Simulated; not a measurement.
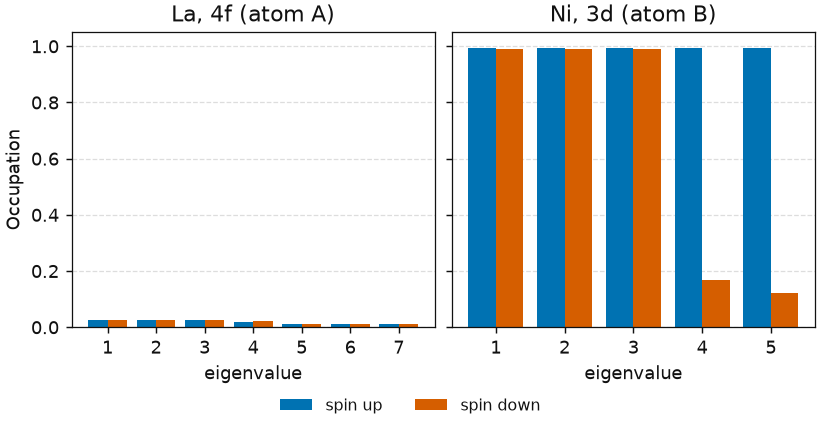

Eigenvalues of the local occupation matrix of the f shell, one panel for each unlike atom (Löwdin-orthogonalised atomic projectors).

Structure: La₂NiO₄, space group I4/mmm (No. 139), 7 atoms in the cell, La2NiO4 type.

Computed with an electronic-structure code: DFT PBE+U, scalar-relativistic, plane waves, PAW, Ueff = 6.2 eV on Ni d, spin-polarised, 6×6×6 k mesh, 420 eV cutoff.

How many states of the shell are filled, counting eigenvalues over 0.6?

Answer. Counting eigenvalues over 0.6 as filled, La (atom A) has 0 filled f states (f⁰), 0 up and 0 down; the eigenvalues sum to 0.3; Ni (atom B) has 8 filled d states (d⁸), 5 up and 3 down; the eigenvalues sum to 8.2. The small eigenvalues come from mixing with neighbours' orbitals.

The k mesh is coarse for this system. Open shells can settle in several states, and this one need not be the lowest.

Cost: a run of the PBE+U single point behind this (7 atoms in its input) took 59 s of wall time on 4 threads of AMD EPYC (Zen 3), with a peak memory of 0.75 GiB. The host was shared with other jobs. The program was a development build.
